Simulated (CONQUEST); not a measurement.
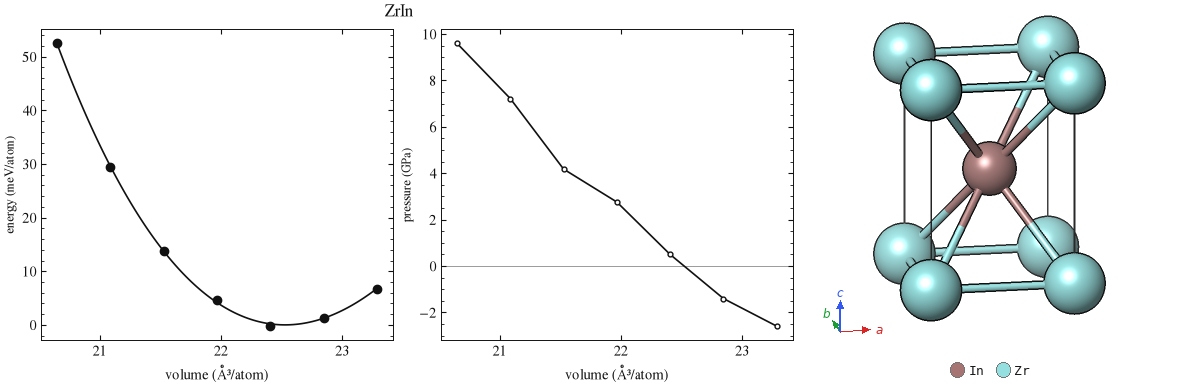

Calculation (CONQUEST 1.3): DFT in numerical atomic orbitals with pseudopotentials, no spin polarisation; energies at scaled volumes of the given cell, shape and fractions fixed, counted from the fit's minimum, third-order Birch-Murnaghan fit. Level: PBE.

- k mesh: 9×9×6
- occupations: Fermi–Dirac
- smearing width: 0.05 eV
- potentials: PseudoDojo NC PBE
- program settings: basis DZP, grid points 32,32,48

Cell as given: a = 3.141 Å, b = 3.141 Å, c = 4.454 Å, α = 90.00°, β = 90.00°, γ = 90.00°; 2 atoms.

Caption: Energy and pressure against volume for ZrIn, space group P4/mmm (No. 123). The conventional cell is drawn beside the plot.

A third-order Birch–Murnaghan fit gives V0 = 22.53 Å³/atom, B0 = 90.9 GPa and B′ = 4.6. The energy is 52.50 meV/atom at volume 20.65 Å³/atom and 6.76 meV/atom at 23.28 Å³/atom; the lowest computed point is at volume 22.41 Å³/atom (−0.24 meV/atom). The pressure falls from 9.60 GPa at volume 20.65 Å³/atom to −2.59 GPa at 23.28 Å³/atom, and changes sign near 22.52 Å³/atom.

Caveats: shape and atomic fractions are frozen while scaling, which makes layered, chain and framework solids too stiff.

The PBE equation of state behind this took 5.1 min of wall time on one thread of AMD EPYC 9R45 (Zen 5). The host was shared with other jobs.
